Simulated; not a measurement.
# C_i (6-fold void) in C (Fd-3m), charge +1, part 2 of 2

Wanted: the geometry of C_i (6-fold void) at charge +1 in C (Fd-3m), and the states that it brings. We take a cell of 54 host atoms with 1 C put in.

Plane-wave PAW DFT, PBEsol; relaxation and single points of a defect supercell at fixed charge in a uniform background.

So far. Step 2 (Relaxation, PBEsol): Among the bonds that opened: C44–C43 1.54 to 2.17 Å; C44–C45 1.54 to 2.17 Å.

### 3. Single point

Level of this step: plane-wave PAW DFT, PBEsol; single point of a charged defect supercell on the structure relaxed with PBEsol; PAW set soft_1.

This run also reports how far each state near the gap is spread, and the spin density at the nuclei.

Input file qp1_M1.point/input.yaml:

```yaml
crystal:
  checkpoint: "../qp1_M1.relax.run"
  host: checkpoint
total_charge: 1
basis:
  ecutwfc: 420
  xc_grid: 2
hamiltonian:
  xc: pbesol
  pseudopotentials: { kind: paw, paw: { folder: soft_1 }, xc_functional: pbe }
kpoints:
  mp_grid: { grid: [2, 2, 2], shift: [0.5, 0.5, 0.5] }
magnetization:
  spin_polarized: true
  initial_magnetization: 1
  spin_locking: { lock_magnetization: hard }
scf:
  occupations: { method: fixed }
  max_iter: 60
output:
  forces: true
  eigenvalues: true
  charged_corrections:
    epsilon: 5.87
    static_epsilon: 5.87
    defect_position: [0.708333, 0.208333, 0.208333]
  eigenstates: { localisation: true }
  populations: true
  efg: {}
checkpoint:
  read: "../qp1_M1.relax.run"
  write: "../qp1_M1.point.run"
  compress: false
  write_wavefunctions: false
  write_every: 100000
```

The run is started by

```bash
$ dft run input.yaml --threads 4 --pin off --max-ram 15073MiB --backend cpu --events-out ev --progress --plain --runs-dir out
```

Numbers of over 12 decimals in the logs are rounded to 6 here.

What it wrote:

```text
[...]
crystal.checkpoint: the structure is that of <dir>, a `relax` run, at its step 12: its result, under pbesol at a charge of 1 e; 55 atoms read, 0 with a starting moment; crystal.structure_sha256 for this input is
[...]
Crystal: 55 atoms, lattice volume = 302.948 Å³
Basis set: ecut = 420 eV, 5961 PW (Γ), exchange–correlation on 108×108×108 points (8 copies of the dense FFT grid, shifted against one another)
Bands: 165, of which v1, the nominal top of the filled ones, is band 110 counted from 1 (109 counted from 0)
Symmetry: 1 space group operations
[...]
k-points: 4 of 8 (time reversal used)
[...]
Stability of the state it starts from, as read at its close in the collinear treatment: not read negative (Ritz values of 1 − χ₀K, real part plus size of imaginary part, from 1.2 to 2.2, by its mixing steps under no symmetry); [...]
Starting moments: Σ|m| = 1 μB on 55 of 55 sites; this step starts from the density that it was given
[...]
SCF iter   1: F=—  HF=-13569.892935 eV  |F-HF|=—  |Δ(HF+E_count)|=         —  Δρ=2.74e-7 (↑2.74e-7 ↓1.71e-7)  dr2=3.33e-10  dr2_m=5.70e-11  M=1.000 μB ∫|m|=1.036 μB  β_m=0.30  ethr=1.00e-12  ⟨swp⟩=4.0  Hψ=3084  notcnv=0
[...]
SCF iter   2: F=-13569.892935 eV  HF=-13569.892935 eV  |F-HF|=1.09e-11  |Δ(HF+E_count)|=  7.28e-12  Δρ=1.52e-7 (↑1.52e-7 ↓1.32e-7)  dr2=1.49e-10  dr2_m=1.51e-11  M=1.000 μB ∫|m|=1.036 μB  ethr=1.00e-12  ⟨swp⟩=1.0  Hψ=1352  notcnv=0
SCF 1 converged in 2 iterations: F = -13569.892935 eV  dr2 = 1.49e-10
[...]
SCF converged after 2 iterations
[...]
Magnetization: 1.0000 μB (110.0000 up, 109.0000 down)
Absolute magnetization: 1.0371 μB (∫|ρ↑−ρ↓|, with the PAW one-centre terms)
[...]
Per-site moments (μB) at R_I (Å): [(0.00011653, 0.632796), (0.000774539, 0.635719), (0.000157047, 0.632621), [... 52 left out ...]
Free energy (F): -13569.892935 eV
[...]
Internal energy: -13569.892935 eV  (E = F + TS)
E sigma→0 (E₀):  -13569.892935 eV
Fermi energy:    15.048640 (↑ 15.048640, ↓ 13.458594) eV
[...]
--- Forces (eV/Å), atoms counted from 1 ---
  atom   1  C      0.00005115     0.00016099    -0.00009362
  atom   2  C      0.00058173     0.00014511     0.00046984
  atom   3  C     -0.00078683     0.00038438    -0.00006095
  [... 34 atoms left out ...]
  atom  38  C     -0.00041458    -0.00007809    -0.00013748
  atom  39  C     -0.00060778     0.00005990    -0.00023081
  atom  40  C     -0.00044058    -0.00016967     0.00080405
  [... 2 atoms left out ...]
  atom  43  C      0.00050051     0.00043570    -0.00055730
  atom  44  C     -0.00028258     0.00786261    -0.00184604
  atom  45  C      0.00188694    -0.00073848     0.00027495
  [... 9 atoms left out ...]
  atom  55  C     -0.00075767    -0.00531100    -0.00027628
  max |Σ_I F_I| component: 3.01e-6 eV/Å
--- PAW observables at the nuclei: V_zz in 10²¹ V/m², potentials from the cell's mean, atoms counted from 1 ---
  atom   1  C  V_zz =    +0.278116   η = 0.9726   by run symmetry: allowed
            electrostatic potential = -419.487295 V   contact ρ = 859.967823 e/Å³   contact ρ_s (e/Å³): all electrons +0.022426, valence +0.021426
  atom   2  C  V_zz =    +0.671252   η = 0.1792   by run symmetry: allowed
[...]
atom   3  C  V_zz =    -0.271859   η = 0.9612   by run symmetry: allowed
[...]
atom  38  C  V_zz =    -0.575112   η = 0.3885   by run symmetry: allowed
[...]
atom  39  C  V_zz =    +0.394557   η = 0.7406   by run symmetry: allowed
[...]
atom  40  C  V_zz =    +0.635479   η = 0.7263   by run symmetry: allowed
[...]
atom  43  C  V_zz =    -0.796112   η = 0.4545   by run symmetry: allowed
[...]
atom  44  C  V_zz =    +4.727712   η = 0.7599   by run symmetry: allowed
[...]
atom  45  C  V_zz =    -0.749698   η = 0.5104   by run symmetry: allowed
[...]
atom  55  C  V_zz =    +4.679133   η = 0.7668   by run symmetry: allowed
[...]
--- Charged-cell corrections in eV (Makov–Payne, q = +1.000 e, ε = 5.870) ---
[...]
E_corr1          = +0.527473  (monopole, q²α_M/2εL)
[...]
--- Band table (eV; the first three rows and the last of 8) ---
[...]
[... further k-points left out ...]
--- Löwdin populations: 55 sites ---
  site symbol       q [e]    m [muB]
     0      C      3.9790     0.0006
     1      C      3.9882     0.0016
     2      C      3.9791     0.0008
  [... 34 atoms left out ...]
    37      C      3.9590     0.0256
    38      C      3.9842     0.0030
    39      C      3.9557     0.0075
  [... 2 atoms left out ...]
    42      C      3.9605     0.0130
    43      C      3.8406     0.3693
    44      C      3.9596     0.0065
  [... 9 atoms left out ...]
    54      C      3.8422     0.3711
  spilling = 0.003504 (of n_electrons = 219.000000)
```

It took 16 s on 4 threads of Intel Xeon Platinum 8375C at 2.90GHz (Ice Lake), shared host; peak memory 1.3 GiB.

From eigenstates.tsv, first k-point; energies on the run's zero. The participation number counts the atoms that a state is spread over, of 55; bands count from 0.

| spin | band | energy (eV) | occupation | participation | largest share on | share |
| --- | --- | --- | --- | --- | --- | --- |
| down | 103 | 11.834 | 1.00 | 47.5 | C43 | 0.04 |
| down | 104 | 11.855 | 1.00 | 49.9 | C26 | 0.03 |
| down | 105 | 12.058 | 1.00 | 52.4 | C22 | 0.03 |
| down | 106 | 12.466 | 1.00 | 52.6 | C24 | 0.03 |
| down | 107 | 13.246 | 1.00 | 51.1 | C30 | 0.03 |
| down | 108 | 13.459 | 1.00 | 53.9 | C20 | 0.02 |
| down | 109 | 15.285 | 0.00 | 6.9 | C55 | 0.27 |
| down | 110 | 15.463 | 0.00 | 7.0 | C44 | 0.27 |
| down | 111 | 17.987 | 0.00 | 50.6 | C44 | 0.04 |
| down | 112 | 18.184 | 0.00 | 50.7 | C7 | 0.03 |
| down | 113 | 18.490 | 0.00 | 50.5 | C3 | 0.03 |
| up | 104 | 11.827 | 1.00 | 51.1 | C6 | 0.03 |
| up | 105 | 12.034 | 1.00 | 52.6 | C22 | 0.03 |
| up | 106 | 12.429 | 1.00 | 51.7 | C24 | 0.03 |
| up | 107 | 13.201 | 1.00 | 50.1 | C55 | 0.04 |
| up | 108 | 13.431 | 1.00 | 53.8 | C20 | 0.02 |
| up | 109 | 14.535 | 1.00 | 7.4 | C55 | 0.26 |
| up | 110 | 14.766 | 0.00 | 7.3 | C44 | 0.26 |
| up | 111 | 17.939 | 0.00 | 48.6 | C44 | 0.04 |
| up | 112 | 18.152 | 0.00 | 50.0 | C45 | 0.04 |
| up | 113 | 18.477 | 0.00 | 50.5 | C3 | 0.03 |
| up | 114 | 18.548 | 0.00 | 50.3 | C20 | 0.03 |

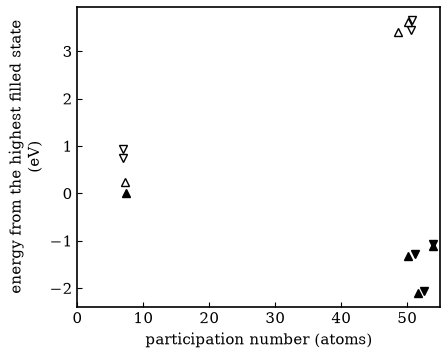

States next to the filling edge at the first k-point: energy against spread. Filled marks are occupied, open marks empty; triangles up and down are the spins.

Valence electrons by atom (Löwdin), nearest atoms first, with the excess over far atoms of the same element, which can also hold differences between inequivalent host sites (the log counts sites from 0):

| atom | distance from the centre (Å) | electrons | excess |
| --- | --- | --- | --- |
| C55 | 0.90 | 3.842 | -0.130 |
| C43 | 1.47 | 3.961 | -0.012 |
| C45 | 1.49 | 3.960 | -0.013 |
| C40 | 1.54 | 3.956 | -0.017 |
| C38 | 1.55 | 3.959 | -0.013 |
| C39 | 1.56 | 3.984 | 0.012 |
| C44 | 2.04 | 3.841 | -0.132 |
| C2 | 2.29 | 3.988 | 0.016 |

The largest moments in the atoms' spheres: C55 0.13, C44 0.12, C38 0.02, C50 0.02, C28 0.01, C12 0.01 μB.

Contact couplings A = (2/3) μ0 ge μB gN μN ρs / (2S h), for each element's most abundant magnetic isotope:

```csv
atom,isotope,distance from the centre (Å),contact spin density (e/Å³),A (MHz)
C28,13C,2.36,0.154,25.6
C12,13C,3.47,0.144,23.9
C45,13C,1.49,0.140,23.3
C50,13C,3.79,0.137,22.8
C38,13C,1.55,0.132,21.9
C7,13C,2.48,0.129,21.6
C49,13C,3.07,0.125,20.9
C43,13C,1.47,0.107,17.9
C40,13C,1.54,0.106,17.7
C29,13C,3.42,0.106,17.6
```

### 4. A series in cutoff

qp1_M1.s0/input.yaml, as its differences from qp1_M1.point/input.yaml of step 3:

```diff
@@ -5,3 +5,3 @@
 basis:
-  ecutwfc: 420
+  ecutwfc: 250
   xc_grid: 2
@@ -26,8 +26,4 @@
     defect_position: [0.708333, 0.208333, 0.208333]
-  eigenstates: { localisation: true }
-  populations: true
-  efg: {}
 checkpoint:
-  read: "../qp1_M1.relax.run"
-  write: "../qp1_M1.point.run"
+  write: "../qp1_M1.s0.run"
   compress: false
```

Single points on the same structure, on Intel Xeon Platinum 8375C at 2.90GHz (Ice Lake), shared host:

```
setting  threads  energy less the last (eV)  largest force (eV/Å)  SCF cycles   time  peak memory (GiB)
    250        4                    21.3706                 0.237          11  7.9 s               0.81
    300        4                     4.8363                 0.131          10  9.3 s               0.97
    460        4                     0.0440                 0.008          11   26 s                1.5
    600        4                     0.0160                 0.008          10   36 s                2.0
    700        4                     0.0029                 0.008          10   27 s                2.5
    800        4                     0.0000                 0.008          11   38 s                2.9
```

From the caveats of place-levels on the PBEsol run of this state at a 2×2×2 shifted mesh, each cut to its opening words:

- charge +1 (1 μB): its alignment with the host at atomic sites is doubtful: the mean over the far sites moves by -0.0624 eV from their farther parts to their nearer, more than [...]
- charge +1 (1 μB): the far atoms show a dipole or second moment of the defect's charge, for which the correction takes or leaves out 0.111 eV: further moments aren't read, and [...]
- charge +1 (1 μB): filled levels lie above empty ones at the fixed electron count

### 5. Outcome

- charge: +1
- total moment: 1.00 μB, locked in the input
- energy gained in the first finished relaxation of this state as set up: 10.96 eV, from the start as set up
- largest displacement from the places given at the start: 0.91 Å
- neighbours of C55: C 1.28, C 1.40, C 1.40, C 2.17, C 2.17, C 2.17, C 2.17, C 2.19, C 2.19 Å
- correction by place-levels, image charge and alignment (PBEsol): 0.68 eV
- states at the filling edge: highest filled above lowest empty

**Reading.** At charge +1 the cell relaxes by 10.96 eV from its start (a figure that depends in part on that start) in its first finished relaxation; after the last one (PBEsol) atoms stand up to 0.91 Å from the places given at the start. place-levels (PBEsol) holds charge +1 at 1 μB, and puts (+1/0) at 1.16 eV above the valence top, with a gap of 4.03 eV. The energy fell by 10.957 eV from the randomly displaced start; against the sites as typed, C55 ends farthest off, by 0.91 Å, once the mean shift is taken out. C55 ends 0.90 Å from where it was put, so the defect's name tells the start alone. Against a neutral run at the same places, place-levels reads the difference in charge as narrow (0.80 Å where it is widest against the cell, wide from 1.07 Å); the carrier so read can be that of either run. Under PBEsol at a 2×2×2 shifted mesh, the highest filled level lies above the lowest empty one, over k-points or spin channels, which fixed occupations don't describe. Keep in mind: the images are only 7.5 Å apart; PBEsol makes the gap too small and tends to spread out bound carriers.

[Logs are printed without paths, hosts, clocks, repeated set-up lines and the standing remarks that a program may print on its own settings, such as how far it seeks lower states.]

[Hosts, paths, dates, database ids (printed as entryN), source tags and the programs' standing remarks are cut or masked in the printed files.]

[A defect's name tells the site on which it was built; relaxed atoms can leave that site.]

[For some hosts the program warned that the k-mesh of the response run may be too coarse for force constants and the static dielectric constant; such warnings are not shown here.]
